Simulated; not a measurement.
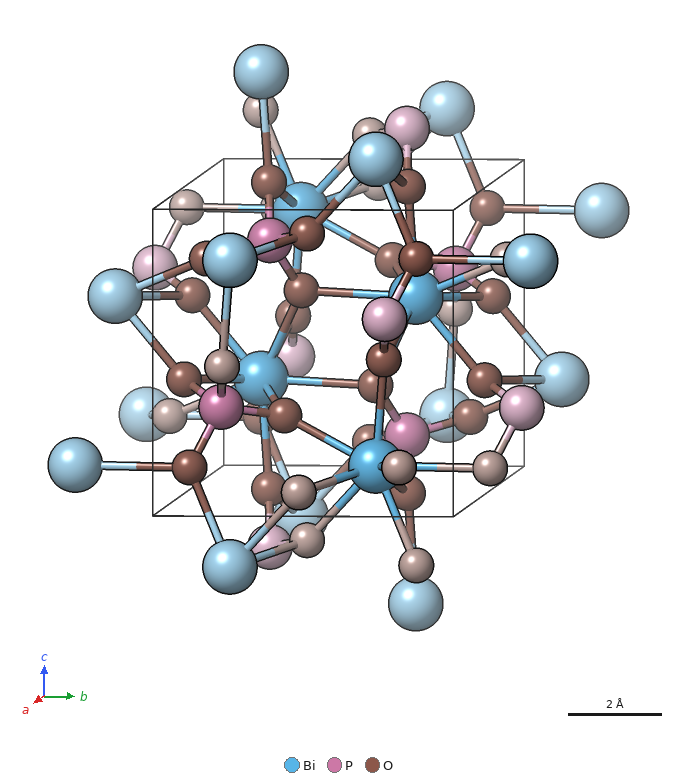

Fig. 1: The input geometry (ball-and-stick view of the reduced cell, seen slightly off an axis; neighbours outside the cell are drawn fainter). An atom can appear more than once, as a periodic image.

## Geometry relaxation, with input and output: BiPO₄ (part 1 of 3)

- system: BiPO₄ (P2₁/c, 24 atoms in the cell)
- method: DFT PBEsol, scalar-relativistic, plane waves, PAW, no spin polarisation

The structure derives from an entry of the Crystallography Open Database.

The input
```yaml
crystal:
  lattice:
    - [6.2808608118, 0.0, -0.0296733151]
    - [0.0, 6.7501578188, 0.0]
    - [-4.7596806361, 0.0, 6.3597012007]
  atoms:
    - { symbol: Bi, position: [0.8158929163, 0.1495270113, 0.7201034312] }
    - { symbol: Bi, position: [0.1841070837, 0.6495270113, 0.7798965688] }
    - { symbol: Bi, position: [0.1841070837, 0.8504729887, 0.2798965688] }
    - { symbol: Bi, position: [0.8158929163, 0.3504729887, 0.2201034312] }
    - { symbol: P, position: [0.317702378, 0.1633394742, 0.7002624465] }
    - { symbol: P, position: [0.682297622, 0.6633394742, 0.7997375535] }
    - { symbol: P, position: [0.682297622, 0.8366605258, 0.2997375535] }
    - { symbol: P, position: [0.317702378, 0.3366605258, 0.2002624465] }
    - { symbol: O, position: [0.1883418405, 0.0028489605, 0.744176563] }
    - { symbol: O, position: [0.8116581595, 0.5028489605, 0.755823437] }
    - { symbol: O, position: [0.8116581595, 0.9971510395, 0.255823437] }
    - { symbol: O, position: [0.1883418405, 0.4971510395, 0.244176563] }
    - { symbol: O, position: [0.1327384476, 0.3434236428, 0.619735167] }
    - { symbol: O, position: [0.8672615524, 0.8434236428, 0.880264833] }
    - { symbol: O, position: [0.8672615524, 0.6565763572, 0.380264833] }
    - { symbol: O, position: [0.1327384476, 0.1565763572, 0.119735167] }
    - { symbol: O, position: [0.3494666656, 0.1073718479, 0.5285369262] }
    - { symbol: O, position: [0.6505333344, 0.6073718479, 0.9714630738] }
    - { symbol: O, position: [0.6505333344, 0.8926281521, 0.4714630738] }
    - { symbol: O, position: [0.3494666656, 0.3926281521, 0.0285369262] }
    - { symbol: O, position: [0.6046462253, 0.2070080241, 0.8866228406] }
    - { symbol: O, position: [0.3953537747, 0.7070080241, 0.6133771594] }
    - { symbol: O, position: [0.3953537747, 0.7929919759, 0.1133771594] }
    - { symbol: O, position: [0.6046462253, 0.2929919759, 0.3866228406] }
basis:
  ecutwfc: 420
kpoints:
  mp_grid: { grid: [6, 4, 4] }
hamiltonian:
  xc: pbesol
scf:
  occupations: { method: gaussian, width: 0.02 }
output:
  forces: true
  stress: true
  eigenvalues: true
  write_density: true
  write_potential: true
  elf: true
  volumetric_format: npy
relax:
  adjacent_minimum: "off"
  f_tol: 0.01
  max_steps: 30
  cell: { stress_tol: 0.1, fix: [volume] }
```

Launched with:
```bash
dft run input.yaml --threads 8 --pin off --max-ram 22528MiB --backend cpu --events-out ev --progress --plain --runs-dir out
```

Log
```
Engine: dft, aarch64-unknown-linux-gnu
Pseudopotentials: kind: paw
Pseudopotential: Bi, paw, valence charge 15, recommended cutoff 420 eV (normal), Bi.paw
Pseudopotential: P, paw, valence charge 5, recommended cutoff 420 eV (normal), P.paw
Pseudopotential: O, paw, valence charge 6, recommended cutoff 420 eV (normal), O.paw
Functional definition: PBEsol
  exchange = pbesol_x
  correlation = pbesol_c
Crystal: 24 atoms, lattice volume = 268.678 Å³
Basis set: ecut = 420 eV, 5265 PW (Γ), exchange–correlation on 90×96×108 points (8 copies of the dense FFT grid, shifted against one another)
Bands: 112, of which v1, the nominal top of the filled ones, is band 88 counted from 1 (87 counted from 0)
Symmetry: 4 space group operations
Space group: P21/c (ITA 14), of the structure as read, at distance tolerance 6.5e-5 Å
k-points: 42 of 96
Non-local potential: Bi, projectors of the file, l = 0: 2, l = 1: 2, l = 2: 2, l = 3: 2
Non-local potential: P, projectors of the file, l = 0: 2, l = 1: 2, l = 2: 2
Non-local potential: O, projectors of the file, l = 0: 2, l = 1: 2, l = 2: 1
PAW form: soft (Blöchl's): semilocal exchange-correlation on the pseudo side does not see the compensation charge
PAW frozen core: Bi, regenerated for the run's functional, and the local potential with it (the file was generated under x = pbe(κ = 0.804, μ = 0.2195149727645171), c = pbe(β = 0.06672455060314922))
PAW frozen core: P, regenerated for the run's functional, and the local potential with it (the file was generated under x = pbe(κ = 0.804, μ = 0.2195149727645171), c = pbe(β = 0.06672455060314922))
PAW frozen core: O, regenerated for the run's functional, and the local potential with it (the file was generated under x = pbe(κ = 0.804, μ = 0.2195149727645171), c = pbe(β = 0.06672455060314922))
PAW one-centre angular grid: Bi, 590 points (default); XC on 64 Gauss nodes
PAW one-centre angular grid: P, 110 points (default); XC on 64 Gauss nodes
PAW one-centre angular grid: O, 110 points (default); XC on 64 Gauss nodes
Initial density: superposition of atomic densities (neutral atoms: chi_scale 0, normalization atom), corrected by the library's trained network
Initial wavefunctions: pseudopotential atomic-orbital guess
Functional: x = pbesol(κ = 0.804, μ = 0.12345679012345678), c = pbesol(β = 0.046)
SCF iter   1: F=—  HF=-60907.942381 eV  |F-HF|=—  |Δ(HF+E_count)|=         —  Δρ=1.51e-2  dr2=4.75e-1  ethr=1.77e-3  ⟨swp⟩=6.6  Hψ=21641  notcnv=0  defer=303
preconditioner: auto → Resta (q_TF=auto, 2.543 Å⁻¹)  ε∞=3.6  [insulator: Δε(μ)=3.970 eV  Ē_g=18.483 eV  σ=0.020 eV  W_gap=1.00  n_scr=74 (ndim 8)  ℏωp=30.1 eV  f_vac=0.023  D(μ)=0.00/eV (n_scr^D=0)  ε∞_Penn≈3.6]
SCF iter   2: F=—  HF=-60907.809361 eV  |F-HF|=—  |Δ(HF+E_count)|=   1.33e-1  Δρ=2.33e-3  dr2=8.70e-3  ethr=2.70e-4  ⟨swp⟩=2.2  Hψ=7621  notcnv=0  defer=739
SCF iter   3: F=—  HF=-60907.809488 eV  |F-HF|=—  |Δ(HF+E_count)|=   1.27e-4  Δρ=1.17e-3  dr2=2.62e-3  ethr=4.94e-6  ⟨swp⟩=2.5  Hψ=7206  notcnv=0  defer=739
SCF iter   4: F=—  HF=-60907.809978 eV  |F-HF|=—  |Δ(HF+E_count)|=   4.89e-4  Δρ=3.65e-4  dr2=2.60e-4  ethr=1.49e-6  ⟨swp⟩=2.5  Hψ=7658  notcnv=0  defer=739
SCF iter   5: F=—  HF=-60907.810002 eV  |F-HF|=—  |Δ(HF+E_count)|=   2.44e-5  Δρ=1.28e-4  dr2=3.56e-5  ethr=1.48e-7  ⟨swp⟩=2.0  Hψ=6601  notcnv=0  defer=739
SCF iter   6: F=—  HF=-60907.809947 eV  |F-HF|=—  |Δ(HF+E_count)|=   5.48e-5  Δρ=2.88e-5  dr2=2.40e-6  ethr=2.02e-8  ⟨swp⟩=2.0  Hψ=5821  notcnv=0  defer=739
SCF iter   7: F=—  HF=-60907.809950 eV  |F-HF|=—  |Δ(HF+E_count)|=   2.88e-6  Δρ=9.21e-6  dr2=2.17e-7  ethr=1.36e-9  ⟨swp⟩=2.0  Hψ=6460  notcnv=0  defer=739
SCF iter   8: F=-60907.809950 eV  HF=-60907.809950 eV  |F-HF|=4.51e-8  |Δ(HF+E_count)|=   1.26e-7  Δρ=6.01e-6  dr2=8.12e-8  ethr=5.68e-11  ⟨swp⟩=21.0  Hψ=44209  notcnv=0
SCF 1 converged in 8 iterations: F = -60907.809950 eV  dr2 = 8.12e-8
  greatest PAW one-centre occupation: 0.992 electrons in one spin orbital (limit 2), on the Bi atom at site 2 (counted from 0), in its partial waves of l = 2
relax step   1: F+E_penalty+E_count = -60907.80995010 eV  Δ(F+E_penalty+E_count) = +0.000e0 eV  max|allowed force component| = 5.033e-1 eV/Å  Δτ_max = 0.0000 Å  P = +15.750 GPa  Ω = 268.678 Å³  fix = [volume]  reactions: volume +15.750 GPa  (8 SCF iters, dr2 threshold 1.00e-7 eV, accepted)
Basis set: ecut = 420 eV, 5263 PW (Γ), exchange–correlation on 90×96×108 points (8 copies of the dense FFT grid, shifted against one another)
Initial density: handed on by an earlier stage of this run
Initial wavefunctions: those handed on with the density
iter 1 solved again at ethr=1.50e-5 eV; its pass at ethr=3.10e-3 eV (dr2=2.64e-2 eV) is discarded
SCF iter   1: F=—  HF=-60907.870612 eV  |F-HF|=—  |Δ(HF+E_count)|=         —  Δρ=4.06e-3  dr2=2.59e-2  ethr=1.50e-5  ⟨swp⟩=6.4  Hψ=21589  notcnv=0  defer=1
preconditioner: auto → Resta (q_TF=auto, 2.543 Å⁻¹)  ε∞=3.6  [insulator: Δε(μ)=4.035 eV  Ē_g=18.473 eV  σ=0.020 eV  W_gap=1.00  n_scr=74 (ndim 8)  ℏωp=30.1 eV  f_vac=0.020  D(μ)=0.00/eV (n_scr^D=0)  ε∞_Penn≈3.6]
SCF iter   2: F=—  HF=-60907.864069 eV  |F-HF|=—  |Δ(HF+E_count)|=   6.54e-3  Δρ=1.91e-3  dr2=4.64e-3  ethr=1.47e-5  ⟨swp⟩=2.3  Hψ=9205  notcnv=0  defer=1
SCF iter   3: F=—  HF=-60907.863136 eV  |F-HF|=—  |Δ(HF+E_count)|=   9.33e-4  Δρ=5.29e-4  dr2=4.30e-4  ethr=2.64e-6  ⟨swp⟩=2.3  Hψ=7687  notcnv=0  defer=1
SCF iter   4: F=—  HF=-60907.863036 eV  |F-HF|=—  |Δ(HF+E_count)|=   9.99e-5  Δρ=1.78e-4  dr2=7.13e-5  ethr=2.44e-7  ⟨swp⟩=2.0  Hψ=7857  notcnv=0  defer=1
SCF iter   5: F=—  HF=-60907.863033 eV  |F-HF|=—  |Δ(HF+E_count)|=   2.89e-6  Δρ=5.59e-5  dr2=6.09e-6  ethr=4.05e-8  ⟨swp⟩=2.0  Hψ=6909  notcnv=0  defer=1
SCF iter   6: F=-60907.863034 eV  HF=-60907.863034 eV  |F-HF|=2.49e-7  |Δ(HF+E_count)|=   7.42e-7  Δρ=2.15e-5  dr2=1.01e-6  ethr=1.36e-9  ⟨swp⟩=18.2  Hψ=49521  notcnv=0
SCF 2 converged in 6 iterations: F = -60907.863034 eV  dr2 = 1.01e-6
  greatest PAW one-centre occupation: 0.992 electrons in one spin orbital (limit 2), on the Bi atom at site 3 (counted from 0), in its partial waves of l = 2
relax step   2: F+E_penalty+E_count = -60907.86303435 eV  Δ(F+E_penalty+E_count) = -5.308e-2 eV  max|allowed force component| = 2.526e-1 eV/Å  Δτ_max = 0.0274 Å  P = +14.337 GPa  Ω = 268.678 Å³  energy of the carried Pulay correction = +4.280e-16 eV  fix = [volume]  reactions: volume +14.337 GPa  (6 SCF iters, dr2 threshold 2.40e-6 eV, accepted)
iter 1 solved again at ethr=8.85e-6 eV; its pass at ethr=3.10e-3 eV (dr2=1.56e-2 eV) is discarded
SCF iter   1: F=—  HF=-60907.884665 eV  |F-HF|=—  |Δ(HF+E_count)|=         —  Δρ=3.13e-3  dr2=1.57e-2  ethr=8.85e-6  ⟨swp⟩=6.5  Hψ=22898  notcnv=0  defer=3
preconditioner: auto → Resta (q_TF=auto, 2.543 Å⁻¹)  ε∞=3.7  [insulator: Δε(μ)=4.010 eV  Ē_g=18.424 eV  σ=0.020 eV  W_gap=1.00  n_scr=74 (ndim 8)  ℏωp=30.1 eV  f_vac=0.020  D(μ)=0.00/eV (n_scr^D=0)  ε∞_Penn≈3.7]
SCF iter   2: F=—  HF=-60907.880750 eV  |F-HF|=—  |Δ(HF+E_count)|=   3.91e-3  Δρ=1.47e-3  dr2=2.89e-3  ethr=8.85e-6  ⟨swp⟩=3.5  Hψ=9357  notcnv=0  defer=1
SCF iter   3: F=—  HF=-60907.880091 eV  |F-HF|=—  |Δ(HF+E_count)|=   6.59e-4  Δρ=4.23e-4  dr2=2.87e-4  ethr=1.64e-6  ⟨swp⟩=2.4  Hψ=8068  notcnv=0
SCF iter   4: F=—  HF=-60907.880010 eV  |F-HF|=—  |Δ(HF+E_count)|=   8.11e-5  Δρ=1.15e-4  dr2=2.71e-5  ethr=1.63e-7  ⟨swp⟩=2.0  Hψ=7668  notcnv=0  defer=3
SCF iter   5: F=—  HF=-60907.880011 eV  |F-HF|=—  |Δ(HF+E_count)|=   1.27e-6  Δρ=4.98e-5  dr2=4.98e-6  ethr=1.54e-8  ⟨swp⟩=2.0  Hψ=6843  notcnv=0  defer=3
SCF iter   6: F=-60907.880011 eV  HF=-60907.880011 eV  |F-HF|=1.83e-7  |Δ(HF+E_count)|=   4.46e-7  Δρ=1.54e-5  dr2=4.01e-7  ethr=1.36e-9  ⟨swp⟩=18.0  Hψ=48726  notcnv=0
SCF 3 converged in 6 iterations: F = -60907.880011 eV  dr2 = 4.01e-7
relax step   3: F+E_penalty+E_count = -60907.88001077 eV  Δ(F+E_penalty+E_count) = -1.698e-2 eV  max|allowed force component| = 5.492e-2 eV/Å  Δτ_max = 0.0184 Å  P = +13.109 GPa  Ω = 268.678 Å³  energy of the carried Pulay correction = -2.140e-16 eV  fix = [volume]  reactions: volume +13.109 GPa  (6 SCF iters, dr2 threshold 2.40e-6 eV, accepted)
iter 1 solved again at ethr=3.29e-7 eV; its pass at ethr=3.10e-3 eV (dr2=5.78e-4 eV) is discarded
SCF iter   1: F=—  HF=-60907.881354 eV  |F-HF|=—  |Δ(HF+E_count)|=         —  Δρ=6.51e-4  dr2=5.77e-4  ethr=3.29e-7  ⟨swp⟩=4.4  Hψ=18981  notcnv=0
preconditioner: auto → Resta (q_TF=auto, 2.543 Å⁻¹)  ε∞=3.7  [insulator: Δε(μ)=4.015 eV  Ē_g=18.424 eV  σ=0.020 eV  W_gap=1.00  n_scr=74 (ndim 8)  ℏωp=30.1 eV  f_vac=0.019  D(μ)=0.00/eV (n_scr^D=0)  ε∞_Penn≈3.7]
SCF iter   2: F=—  HF=-60907.881226 eV  |F-HF|=—  |Δ(HF+E_count)|=   1.28e-4  Δρ=3.37e-4  dr2=1.52e-4  ethr=3.28e-7  ⟨swp⟩=2.3  Hψ=8440  notcnv=0
SCF iter   3: F=—  HF=-60907.881147 eV  |F-HF|=—  |Δ(HF+E_count)|=   7.97e-5  Δρ=6.16e-5  dr2=8.67e-6  ethr=8.63e-8  ⟨swp⟩=2.5  Hψ=8522  notcnv=0
SCF iter   4: F=—  HF=-60907.881146 eV  |F-HF|=—  |Δ(HF+E_count)|=   5.82e-7  Δρ=3.82e-5  dr2=2.96e-6  ethr=4.93e-9  ⟨swp⟩=2.0  Hψ=7783  notcnv=0
SCF iter   5: F=-60907.881145 eV  HF=-60907.881145 eV  |F-HF|=4.41e-8  |Δ(HF+E_count)|=   5.19e-7  Δρ=7.40e-6  dr2=9.93e-8  ethr=1.07e-10  ⟨swp⟩=15.6  Hψ=43613  notcnv=0
SCF 4 converged in 5 iterations: F = -60907.881145 eV  dr2 = 9.93e-8
relax step   4: F+E_penalty+E_count = -60907.88114548 eV  Δ(F+E_penalty+E_count) = -1.135e-3 eV  max|allowed force component| = 5.071e-2 eV/Å  Δτ_max = 0.0046 Å  P = +13.090 GPa  Ω = 268.678 Å³  energy of the carried Pulay correction = +4.280e-16 eV  fix = [volume]  reactions: volume +13.090 GPa  (5 SCF iters, dr2 threshold 1.88e-7 eV, accepted)
iter 1 solved again at ethr=2.65e-7 eV; its pass at ethr=3.10e-3 eV (dr2=4.66e-4 eV) is discarded
SCF iter   1: F=—  HF=-60907.882140 eV  |F-HF|=—  |Δ(HF+E_count)|=         —  Δρ=6.00e-4  dr2=5.13e-4  ethr=2.65e-7  ⟨swp⟩=4.5  Hψ=19559  notcnv=0
preconditioner: auto → Resta (q_TF=auto, 2.543 Å⁻¹)  ε∞=3.7  [insulator: Δε(μ)=4.002 eV  Ē_g=18.423 eV  σ=0.020 eV  W_gap=1.00  n_scr=74 (ndim 8)  ℏωp=30.1 eV  f_vac=0.019  D(μ)=0.00/eV (n_scr^D=0)  ε∞_Penn≈3.7]
SCF iter   2: F=—  HF=-60907.882033 eV  |F-HF|=—  |Δ(HF+E_count)|=   1.07e-4  Δρ=3.23e-4  dr2=1.51e-4  ethr=2.65e-7  ⟨swp⟩=1.9  Hψ=6529  notcnv=0
SCF iter   3: F=—  HF=-60907.881948 eV  |F-HF|=—  |Δ(HF+E_count)|=   8.48e-5  Δρ=4.97e-5  dr2=5.03e-6  ethr=8.60e-8  ⟨swp⟩=2.1  Hψ=7086  notcnv=0
SCF iter   4: F=—  HF=-60907.881948 eV  |F-HF|=—  |Δ(HF+E_count)|=   3.86e-7  Δρ=2.21e-5  dr2=9.75e-7  ethr=2.86e-9  ⟨swp⟩=2.0  Hψ=7864  notcnv=0
SCF iter   5: F=-60907.881948 eV  HF=-60907.881948 eV  |F-HF|=1.62e-8  |Δ(HF+E_count)|=   3.41e-8  Δρ=6.32e-6  dr2=8.09e-8  ethr=9.13e-11  ⟨swp⟩=15.6  Hψ=44283  notcnv=0
SCF 5 converged in 5 iterations: F = -60907.881948 eV  dr2 = 8.09e-8
relax step   5: F+E_penalty+E_count = -60907.88194766 eV  Δ(F+E_penalty+E_count) = -8.022e-4 eV  max|allowed force component| = 1.078e-2 eV/Å  Δτ_max = 0.0058 Å  P = +13.085 GPa  Ω = 268.678 Å³  fix = [volume]  reactions: volume +13.085 GPa  (5 SCF iters, dr2 threshold 1.61e-7 eV, accepted)
Basis set: ecut = 420 eV, 5267 PW (Γ), exchange–correlation on 90×96×108 points (8 copies of the dense FFT grid, shifted against one another)
iter 1 solved again at ethr=2.91e-8 eV; its pass at ethr=3.10e-3 eV (dr2=5.12e-5 eV) is discarded
SCF iter   1: F=—  HF=-60907.882071 eV  |F-HF|=—  |Δ(HF+E_count)|=         —  Δρ=2.06e-4  dr2=5.79e-5  ethr=2.91e-8  ⟨swp⟩=3.1  Hψ=18182  notcnv=0
preconditioner: auto → Resta (q_TF=auto, 2.543 Å⁻¹)  ε∞=3.7  [insulator: Δε(μ)=4.001 eV  Ē_g=18.423 eV  σ=0.020 eV  W_gap=1.00  n_scr=74 (ndim 8)  ℏωp=30.1 eV  f_vac=0.019  D(μ)=0.00/eV (n_scr^D=0)  ε∞_Penn≈3.7]
SCF iter   2: F=—  HF=-60907.881988 eV  |F-HF|=—  |Δ(HF+E_count)|=   8.32e-5  Δρ=1.11e-4  dr2=1.59e-5  ethr=2.91e-8  ⟨swp⟩=2.6  Hψ=6803  notcnv=0
SCF iter   3: F=—  HF=-60907.881971 eV  |F-HF|=—  |Δ(HF+E_count)|=   1.73e-5  Δρ=4.15e-5  dr2=4.07e-6  ethr=9.06e-9  ⟨swp⟩=2.1  Hψ=7425  notcnv=0
SCF iter   4: F=—  HF=-60907.881997 eV  |F-HF|=—  |Δ(HF+E_count)|=   2.66e-5  Δρ=7.12e-6  dr2=1.14e-7  ethr=2.31e-9  ⟨swp⟩=2.0  Hψ=7267  notcnv=0
SCF iter   5: F=—  HF=-60907.881997 eV  |F-HF|=—  |Δ(HF+E_count)|=   1.56e-8  Δρ=1.99e-6  dr2=8.78e-9  ethr=6.49e-11  ⟨swp⟩=2.0  Hψ=7090  notcnv=0
SCF iter   6: F=-60907.881997 eV  HF=-60907.881997 eV  |F-HF|=2.42e-9  |Δ(HF+E_count)|=   3.06e-9  Δρ=1.20e-6  dr2=3.08e-9  ethr=4.13e-12  ⟨swp⟩=14.7  Hψ=35113  notcnv=0
SCF 6 converged in 6 iterations: F = -60907.881997 eV  dr2 = 3.08e-9
relax step   6: F+E_penalty+E_count = -60907.88199735 eV  Δ(F+E_penalty+E_count) = -4.969e-5 eV  max|allowed force component| = 6.770e-3 eV/Å  Δτ_max = 0.0015 Å  P = +13.078 GPa  Ω = 268.678 Å³  fix = [volume]  reactions: volume +13.078 GPa  (6 SCF iters, dr2 threshold 7.26e-9 eV, accepted)
Initial wavefunctions: pseudopotential atomic-orbital guess (no wavefunctions were taken with the density)
iter 1 solved again at ethr=7.50e-7 eV; its pass at ethr=3.10e-3 eV (dr2=1.32e-3 eV) is discarded
SCF iter   1: F=—  HF=-60907.882273 eV  |F-HF|=—  |Δ(HF+E_count)|=         —  Δρ=7.09e-5  dr2=9.24e-7  ethr=7.50e-7  ⟨swp⟩=5.0  Hψ=35896  notcnv=0
eigensolver tolerance schedule: the retry pair's looser diagonalisation over-reported the residual by 1428.78 of it (diagonalisation noise at 0.53 of the residual, at the tolerance the schedule requests for it); recorded, not acted on — ethr = c·dr2/N_el stays at c = 1.0e-1
SCF iter   2: F=—  HF=-60907.882260 eV  |F-HF|=—  |Δ(HF+E_count)|=   1.30e-5  Δρ=3.63e-5  dr2=2.52e-7  ethr=5.25e-10  ⟨swp⟩=4.0  Hψ=12658  notcnv=0
SCF iter   3: F=—  HF=-60907.882271 eV  |F-HF|=—  |Δ(HF+E_count)|=   1.08e-5  Δρ=7.50e-6  dr2=8.25e-8  ethr=1.43e-10  ⟨swp⟩=2.0  Hψ=7610  notcnv=0
SCF iter   4: F=—  HF=-60907.882271 eV  |F-HF|=—  |Δ(HF+E_count)|=   7.00e-8  Δρ=1.42e-6  dr2=3.10e-9  ethr=4.69e-11  ⟨swp⟩=2.0  Hψ=7028  notcnv=0
SCF iter   5: F=-60907.882271 eV  HF=-60907.882271 eV  |F-HF|=5.82e-11  |Δ(HF+E_count)|=    0.00e0  Δρ=3.89e-7  dr2=1.82e-10  ethr=1.00e-12  ⟨swp⟩=10.6  Hψ=30613  notcnv=0
SCF 7 converged in 5 iterations: F = -60907.882271 eV  dr2 = 1.82e-10
relax step   7: F+E_penalty+E_count = -60907.88227126 eV  Δ(F+E_penalty+E_count) = -2.739e-4 eV  max|allowed force component| = 6.482e-3 eV/Å  Δτ_max = 0.0000 Å  P = +13.082 GPa  Ω = 268.678 Å³  fix = [volume]  reactions: volume +13.082 GPa  stress off target by 5.95e-2 GPa on what of the cell is left free  SCF on the basis re-selected at this cell (its energy is not comparable with the rows above)  (5 SCF iters)
```

Time and hardware: the PBEsol fixed-volume relaxation behind this (24 atoms in its input) took 3.6 min on 8 threads of Arm Neoverse N1, with a peak memory of 2.1 GiB. The host was shared, so the time is rough. The program was a development build.
